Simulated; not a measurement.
# Molecular dynamics, with input and output: CH4Cl2Ge (part 1 of 2)

- system: CH4Cl2Ge, SMILES [CH3][GeH]([Cl])[Cl]
- method: UKS PBE/def2-SVP

The geometry comes from this level: PBE0-D4/def2-TZVP. Figures and captions count atoms from 1; the log counts them from 0 in places.

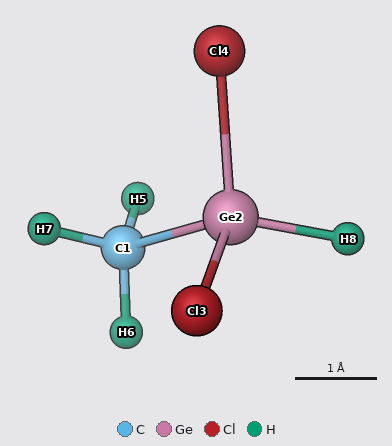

*The structure as given in the input (ball-and-stick view, seen at a tilt; atoms are numbered from 1 in the order of the input). Sticks mark near contacts.*

Bond lengths as drawn: Cl–Ge 2.15 Å, C–Ge 1.93 Å, C–H 1.09 Å and Ge–H 1.53 Å.

**Input file**
```yaml
crystal:
  periodic: [false, false, false]
  atoms:
    - {symbol: C, position_ang: [-0.188021, 1.060847, -0.135453]}
    - {symbol: Ge, position_ang: [0.041680, -0.824428, 0.211908]}
    - {symbol: Cl, position_ang: [2.077168, -1.177836, 0.802928]}
    - {symbol: Cl, position_ang: [-0.295536, -1.911201, -1.610916]}
    - {symbol: H, position_ang: [-1.208923, 1.249773, -0.469003]}
    - {symbol: H, position_ang: [0.011654, 1.627801, 0.774414]}
    - {symbol: H, position_ang: [0.510227, 1.366923, -0.913991]}
    - {symbol: H, position_ang: [-0.856252, -1.449078, 1.284313]}
basis:
  gaussian: {orbitals: def2-SVP}
magnetization: {spin_polarized: true, initial_magnetization: 0}
hamiltonian: {xc: {name: PBE}}
md: {timestep: 0.5 fs, n_steps: 30, ensemble: nvt_langevin, temperature: 700, initial_velocities: maxwell_boltzmann, friction: 0.01, seed: 568}
```

Run on 4 threads of AMD EPYC, 15 GiB of memory available, shared host.

Launch command:
```bash
dft run in.yaml --threads 4 --pin off --events-out ev --progress --plain --max-ram 10444MiB
```

**Log**
```
Functional definition: PBE
  name "PBE"
  cite "Perdew, Burke & Ernzerhof, Phys. Rev. Lett. 77, 3865 (1996) doi:10.1103/PhysRevLett.77.3865"
  parent pbe
  parameter kappa = 0.804
  parameter beta = 0.06672455060314922
  exchange = pbe_x(kappa = kappa, mu = beta*pi^2/3)
  correlation = pbe_c(beta = beta)
1131 factors; their error is unknown
mean field evaluation 1: about -82625.0220 eV, gradient 4.0e1 eV
mean field evaluation 2: about -82614.2612 eV, gradient 5.7e1 eV
mean field evaluation 4: about -82632.1351 eV, gradient 2.4e0 eV
mean field evaluation 8: about -82632.1685 eV, gradient 3.0e-2 eV
mean field evaluation 16: about -82632.1009 eV, gradient 1.1e-5 eV
mean field -82632.10092411 eV, -3036.6736989113 hartree, gradient 1.1e-5 eV, S^2 0.000000; 0 other end points of the search recorded, 0 dependent functions left out
the calculation of the forces begins
reference -82632.10095588 eV, -3036.6737000789 hartree; 38, 38 occupied and 64, 64 virtual orbitals, 1131 factors
md step     0: t =     0.00 fs  T =   612.5 K  F+E_penalty+E_count = -82632.10092411 eV  E_kin = 0.633374 eV  (29 SCF iters)
these checks for a lower state are left out or cut short: starts, cluster_reference, orbital_swaps, neighbouring_geometries, increment
1131 factors; their error is unknown
mean field -82632.09423743 eV, -3036.6734531805 hartree, gradient 9.7e-6 eV, S^2 0.000000; 0 other end points of the search recorded, 0 dependent functions left out
the calculation of the forces begins
reference -82632.09426922 eV, -3036.6734543486 hartree; 38, 38 occupied and 64, 64 virtual orbitals, 1131 factors
md step     1: t =     0.50 fs  T =   647.1 K  F+E_penalty+E_count = -82632.09423743 eV  E_kin = 0.669138 eV  (30 SCF iters)
[... from here on the SCF iterations and repeated set-up lines of each step are left out, up to the last step ...]
md step     2: t =     1.00 fs  T =   559.7 K  F+E_penalty+E_count = -82632.06034211 eV  E_kin = 0.578795 eV  (30 SCF iters)
md step     3: t =     1.50 fs  T =   501.1 K  F+E_penalty+E_count = -82632.01289974 eV  E_kin = 0.518135 eV  (31 SCF iters)
md step     4: t =     2.00 fs  T =   407.9 K  F+E_penalty+E_count = -82631.96358880 eV  E_kin = 0.421779 eV  (30 SCF iters)
md step     5: t =     2.50 fs  T =   366.0 K  F+E_penalty+E_count = -82631.92293734 eV  E_kin = 0.378468 eV  (31 SCF iters)
md step     6: t =     3.00 fs  T =   352.6 K  F+E_penalty+E_count = -82631.89478638 eV  E_kin = 0.364610 eV  (31 SCF iters)
md step     7: t =     3.50 fs  T =   388.2 K  F+E_penalty+E_count = -82631.87926625 eV  E_kin = 0.401426 eV  (30 SCF iters)
md step     8: t =     4.00 fs  T =   375.9 K  F+E_penalty+E_count = -82631.87308224 eV  E_kin = 0.388751 eV  (31 SCF iters)
md step     9: t =     4.50 fs  T =   377.9 K  F+E_penalty+E_count = -82631.87333741 eV  E_kin = 0.390773 eV  (31 SCF iters)
md step    10: t =     5.00 fs  T =   373.4 K  F+E_penalty+E_count = -82631.87596950 eV  E_kin = 0.386098 eV  (31 SCF iters)
md step    11: t =     5.50 fs  T =   368.2 K  F+E_penalty+E_count = -82631.87721969 eV  E_kin = 0.380788 eV  (30 SCF iters)
md step    12: t =     6.00 fs  T =   387.5 K  F+E_penalty+E_count = -82631.87333186 eV  E_kin = 0.400658 eV  (31 SCF iters)
md step    13: t =     6.50 fs  T =   343.0 K  F+E_penalty+E_count = -82631.86130806 eV  E_kin = 0.354691 eV  (30 SCF iters)
md step    14: t =     7.00 fs  T =   332.8 K  F+E_penalty+E_count = -82631.84350029 eV  E_kin = 0.344114 eV  (30 SCF iters)
md step    15: t =     7.50 fs  T =   298.3 K  F+E_penalty+E_count = -82631.82134230 eV  E_kin = 0.308439 eV  (31 SCF iters)
md step    16: t =     8.00 fs  T =   276.7 K  F+E_penalty+E_count = -82631.80552007 eV  E_kin = 0.286120 eV  (30 SCF iters)
md step    17: t =     8.50 fs  T =   283.8 K  F+E_penalty+E_count = -82631.80962513 eV  E_kin = 0.293430 eV  (29 SCF iters)
md step    18: t =     9.00 fs  T =   345.5 K  F+E_penalty+E_count = -82631.83355821 eV  E_kin = 0.357260 eV  (29 SCF iters)
md step    19: t =     9.50 fs  T =   376.8 K  F+E_penalty+E_count = -82631.86479707 eV  E_kin = 0.389614 eV  (29 SCF iters)
md step    20: t =    10.00 fs  T =   397.4 K  F+E_penalty+E_count = -82631.89418110 eV  E_kin = 0.410906 eV  (29 SCF iters)
md step    21: t =    10.50 fs  T =   449.5 K  F+E_penalty+E_count = -82631.91937287 eV  E_kin = 0.464863 eV  (31 SCF iters)
md step    22: t =    11.00 fs  T =   448.6 K  F+E_penalty+E_count = -82631.93362962 eV  E_kin = 0.463924 eV  (31 SCF iters)
md step    23: t =    11.50 fs  T =   452.3 K  F+E_penalty+E_count = -82631.93777797 eV  E_kin = 0.467679 eV  (30 SCF iters)
md step    24: t =    12.00 fs  T =   474.5 K  F+E_penalty+E_count = -82631.93808166 eV  E_kin = 0.490669 eV  (30 SCF iters)
md step    25: t =    12.50 fs  T =   463.2 K  F+E_penalty+E_count = -82631.93692429 eV  E_kin = 0.478997 eV  (31 SCF iters)
md step    26: t =    13.00 fs  T =   442.4 K  F+E_penalty+E_count = -82631.93283579 eV  E_kin = 0.457450 eV  (31 SCF iters)
md step    27: t =    13.50 fs  T =   417.8 K  F+E_penalty+E_count = -82631.92566809 eV  E_kin = 0.432010 eV  (30 SCF iters)
md step    28: t =    14.00 fs  T =   449.3 K  F+E_penalty+E_count = -82631.91736149 eV  E_kin = 0.464651 eV  (31 SCF iters)
md step    29: t =    14.50 fs  T =   421.1 K  F+E_penalty+E_count = -82631.91010313 eV  E_kin = 0.435418 eV  (31 SCF iters)
these checks for a lower state are left out or cut short: starts, cluster_reference, orbital_swaps, neighbouring_geometries, increment
1131 factors; their error is unknown
mean field -82631.90723248 eV, -3036.6665808751 hartree, gradient 1.0e-5 eV, S^2 0.000000; 0 other end points of the search recorded, 0 dependent functions left out
the calculation of the forces begins
reference -82631.90726418 eV, -3036.6665820400 hartree; 38, 38 occupied and 64, 64 virtual orbitals, 1131 factors
1131 factors; their error is unknown
mean field evaluation 256: about -82631.9072 eV, gradient 8.7e-2 eV
mean field -82631.90723248 eV, -3036.6665808751 hartree, gradient 1.0e-5 eV, S^2 0.000000; 1 other end points of the search recorded, 0 dependent functions left out
the calculation of the forces begins
reference -82631.90726418 eV, -3036.6665820400 hartree; 38, 38 occupied and 64, 64 virtual orbitals, 1131 factors
md step    30: t =    15.00 fs  T =   420.3 K  F+E_penalty+E_count = -82631.90723248 eV  E_kin = 0.434656 eV  (31 SCF iters)
```

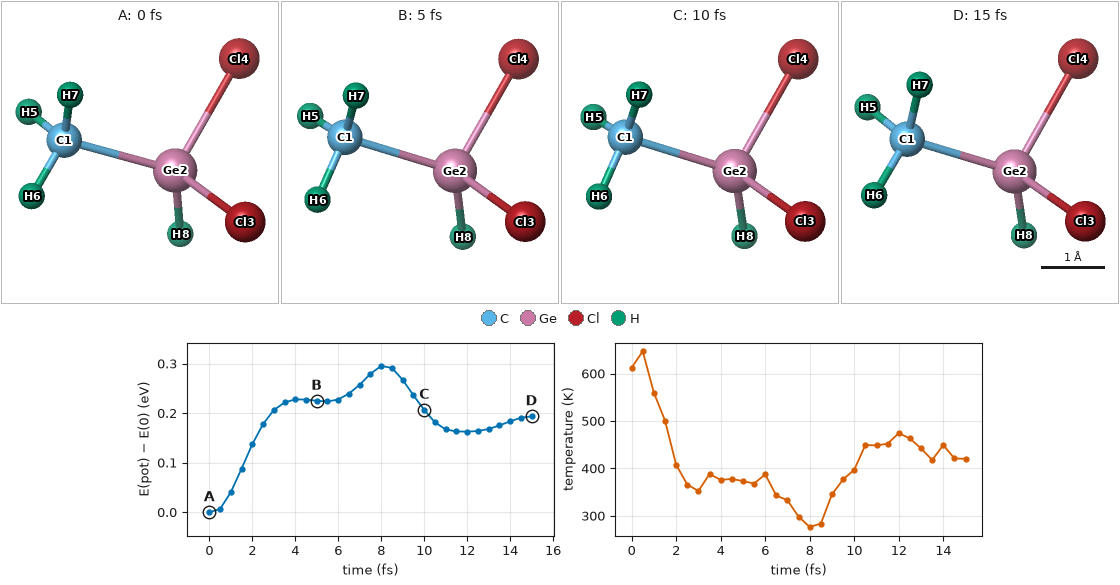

*Frames of the molecular dynamics (ball-and-stick, seen at a tilt) above the curves, on which the letters mark them.*

The trajectory kept here has 31 frames over 15 fs. The temperature starts at 612 K, ranges from 277 to 647 K and averages 401 K over the second half. The potential energy ends 0.194 eV above its first value. After an unweighted best fit of the last frame on the first, the root-mean-square displacement is 0.08 Å, and H7 has moved furthest (0.14 Å).

```
Total energy: -82631.90726418 eV, -3036.6665820400 hartree
Atom 0 at    -0.062922     1.053639    -0.161983 Å, force    -0.342197     1.502864    -1.433697 eV/Å
Atom 1 at     0.009936    -0.810106     0.237574 Å, force     1.248915     0.032163    -0.156613 eV/Å
Atom 2 at     2.097355    -1.237864     0.771482 Å, force    -0.114519     0.027758     0.051205 eV/Å
Atom 3 at    -0.334607    -1.852890    -1.591218 Å, force    -0.262274    -0.430052    -0.632747 eV/Å
Atom 4 at    -1.123436     1.347115    -0.534683 Å, force     1.256498    -0.274346     0.764846 eV/Å
Atom 5 at     0.277827     1.668382     0.733978 Å, force    -0.327725    -0.353447    -0.916641 eV/Å
Atom 6 at     0.614820     1.214465    -1.101285 Å, force    -0.727847    -0.121113     1.539663 eV/Å
Atom 7 at    -0.807823    -1.417711     1.317884 Å, force    -0.730852    -0.383827     0.783984 eV/Å
Dipole moment:    -0.360996     0.431004     0.140742 e Å
```

**Trajectory as extended XYZ (Å, eV, eV/Å), 31 frames, from step=0 to step=30**
```
8
Properties=species:S:1:pos:R:3:forces:R:3 step=0 time_fs=0.0 energy=-82632.10092 temperature=612.5
C    -0.1880    1.0608   -0.1355    0.0096  -0.2541   0.0674
Ge    0.0417   -0.8244    0.2119   -0.1567   0.0799   0.1294
Cl    2.0772   -1.1778    0.8029    0.4894  -0.0687   0.1603
Cl   -0.2955   -1.9112   -1.6109   -0.1030  -0.2521  -0.4425
H    -1.2089    1.2498   -0.4690   -0.5319   0.1075  -0.1755
H     0.0117    1.6278    0.7744    0.1033   0.3042   0.4716
H     0.5102    1.3669   -0.9140    0.3626   0.1646  -0.4059
H    -0.8563   -1.4491    1.2843   -0.1733  -0.0813   0.1951
8
Properties=species:S:1:pos:R:3:forces:R:3 step=1 time_fs=0.5 energy=-82632.09424 temperature=647.1
C    -0.1850    1.0608   -0.1398    0.6618  -0.2282  -0.5639
Ge    0.0410   -0.8239    0.2123   -0.2292  -0.0226   0.2504
Cl    2.0775   -1.1801    0.8015    0.4761  -0.0663   0.1640
Cl   -0.2961   -1.9089   -1.6090   -0.1110  -0.2817  -0.4783
H    -1.2086    1.2436   -0.4564   -0.5927   0.1789  -0.3085
H     0.0151    1.6095    0.7727    0.1644   0.4715   0.6788
H     0.5464    1.3709   -0.9248   -0.3099  -0.0653   0.1908
H    -0.8644   -1.4576    1.2900   -0.0595   0.0137   0.0667
8
Properties=species:S:1:pos:R:3:forces:R:3 step=2 time_fs=1.0 energy=-82632.06034 temperature=559.7
C    -0.1817    1.0611   -0.1444    1.1745  -0.2021  -1.0115
Ge    0.0403   -0.8233    0.2129   -0.3008  -0.1225   0.3677
Cl    2.0778   -1.1823    0.8001    0.4639  -0.0636   0.1672
Cl   -0.2967   -1.9067   -1.6072   -0.1191  -0.3099  -0.5113
H    -1.2098    1.2375   -0.4448   -0.5952   0.2397  -0.4142
H     0.0186    1.5926    0.7733    0.2100   0.5880   0.8027
H     0.5818    1.3736   -0.9351   -0.8854  -0.2391   0.6605
H    -0.8721   -1.4664    1.2966    0.0520   0.1094  -0.0611
8
Properties=species:S:1:pos:R:3:forces:R:3 step=3 time_fs=1.5 energy=-82632.01290 temperature=501.1
C    -0.1783    1.0620   -0.1491    1.4708  -0.1885  -1.2905
Ge    0.0394   -0.8228    0.2135   -0.3643  -0.2124   0.4794
Cl    2.0781   -1.1844    0.7990    0.4492  -0.0607   0.1690
Cl   -0.2973   -1.9047   -1.6054   -0.1268  -0.3351  -0.5402
H    -1.2134    1.2317   -0.4352   -0.4972   0.2813  -0.4801
H     0.0219    1.5785    0.7745    0.2392   0.6647   0.8700
H     0.6140    1.3748   -0.9425   -1.3283  -0.3519   0.9767
H    -0.8794   -1.4756    1.3040    0.1574   0.2026  -0.1842
8
Properties=species:S:1:pos:R:3:forces:R:3 step=4 time_fs=2.0 energy=-82631.96359 temperature=407.9
C    -0.1749    1.0632   -0.1536    1.5798  -0.1710  -1.4361
Ge    0.0382   -0.8223    0.2142   -0.4110  -0.2806   0.5750
Cl    2.0787   -1.1863    0.7977    0.4304  -0.0576   0.1690
Cl   -0.2981   -1.9025   -1.6040   -0.1343  -0.3586  -0.5662
H    -1.2194    1.2269   -0.4276   -0.2987   0.3034  -0.5055
H     0.0262    1.5672    0.7764    0.2483   0.7004   0.8739
H     0.6422    1.3742   -0.9474   -1.6609  -0.4173   1.1783
H    -0.8861   -1.4832    1.3110    0.2462   0.2813  -0.2885
8
Properties=species:S:1:pos:R:3:forces:R:3 step=5 time_fs=2.5 energy=-82631.92294 temperature=366.0
C    -0.1710    1.0642   -0.1582    1.5506  -0.1401  -1.4224
Ge    0.0372   -0.8220    0.2148   -0.4427  -0.3283   0.6451
Cl    2.0792   -1.1882    0.7964    0.4124  -0.0561   0.1695
Cl   -0.2991   -1.8999   -1.6030   -0.1410  -0.3815  -0.5898
H    -1.2260    1.2229   -0.4211   -0.0564   0.3127  -0.5097
H     0.0306    1.5577    0.7799    0.2399   0.6898   0.7934
H     0.6646    1.3714   -0.9498   -1.8777  -0.4372   1.2801
H    -0.8925   -1.4885    1.3164    0.3150   0.3406  -0.3663
8
Properties=species:S:1:pos:R:3:forces:R:3 step=6 time_fs=3.0 energy=-82631.89479 temperature=352.6
C    -0.1664    1.0650   -0.1634    1.4079  -0.0964  -1.2576
Ge    0.0361   -0.8218    0.2155   -0.4603  -0.3625   0.6933
Cl    2.0796   -1.1900    0.7950    0.3954  -0.0558   0.1705
Cl   -0.3003   -1.8973   -1.6023   -0.1471  -0.4039  -0.6118
H    -1.2330    1.2191   -0.4156    0.2139   0.3147  -0.5022
H     0.0352    1.5493    0.7851    0.2153   0.6393   0.6322
H     0.6815    1.3671   -0.9500   -1.9926  -0.4217   1.2986
H    -0.8983   -1.4922    1.3203    0.3676   0.3864  -0.4230
8
Properties=species:S:1:pos:R:3:forces:R:3 step=7 time_fs=3.5 energy=-82631.87927 temperature=388.2
C    -0.1612    1.0658   -0.1688    1.1853  -0.0286  -0.9155
Ge    0.0350   -0.8214    0.2161   -0.4648  -0.3909   0.7388
Cl    2.0802   -1.1916    0.7936    0.3784  -0.0558   0.1702
Cl   -0.3017   -1.8945   -1.6015   -0.1538  -0.4264  -0.6344
H    -1.2402    1.2151   -0.4101    0.5002   0.3172  -0.4873
H     0.0421    1.5432    0.7924    0.1618   0.5329   0.3632
H     0.6934    1.3606   -0.9471   -2.0156  -0.3737   1.2350
H    -0.9026   -1.4955    1.3242    0.4085   0.4252  -0.4700
8
Properties=species:S:1:pos:R:3:forces:R:3 step=8 time_fs=4.0 energy=-82631.87308 temperature=375.9
C    -0.1557    1.0666   -0.1740    0.9209   0.0382  -0.4258
Ge    0.0340   -0.8210    0.2168   -0.4623  -0.4128   0.7847
Cl    2.0809   -1.1935    0.7921    0.3607  -0.0556   0.1688
Cl   -0.3034   -1.8917   -1.6006   -0.1611  -0.4482  -0.6566
H    -1.2463    1.2114   -0.4046    0.7555   0.3243  -0.4752
H     0.0508    1.5393    0.8018    0.0885   0.3907   0.0194
H     0.7001    1.3521   -0.9416   -1.9445  -0.2937   1.0957
H    -0.9061   -1.4974    1.3285    0.4424   0.4572  -0.5111
8
Properties=species:S:1:pos:R:3:forces:R:3 step=9 time_fs=4.5 energy=-82631.87334 temperature=377.9
C    -0.1499    1.0678   -0.1793    0.5900   0.0559   0.1125
Ge    0.0329   -0.8206    0.2175   -0.4509  -0.4203   0.8190
Cl    2.0817   -1.1956    0.7904    0.3426  -0.0555   0.1676
Cl   -0.3049   -1.8891   -1.5996   -0.1686  -0.4680  -0.6768
H    -1.2505    1.2084   -0.4009    0.9714   0.3321  -0.4621
H     0.0597    1.5364    0.8108    0.0186   0.2626  -0.3049
H     0.7011    1.3429   -0.9347   -1.7693  -0.1875   0.8854
H    -0.9089   -1.4981    1.3321    0.4663   0.4807  -0.5407
```

The run behind this (8 atoms in its input) took 18 s of wall time on 4 threads of AMD EPYC 9R45. The machine was shared, so the time is rough. The program was a development build.
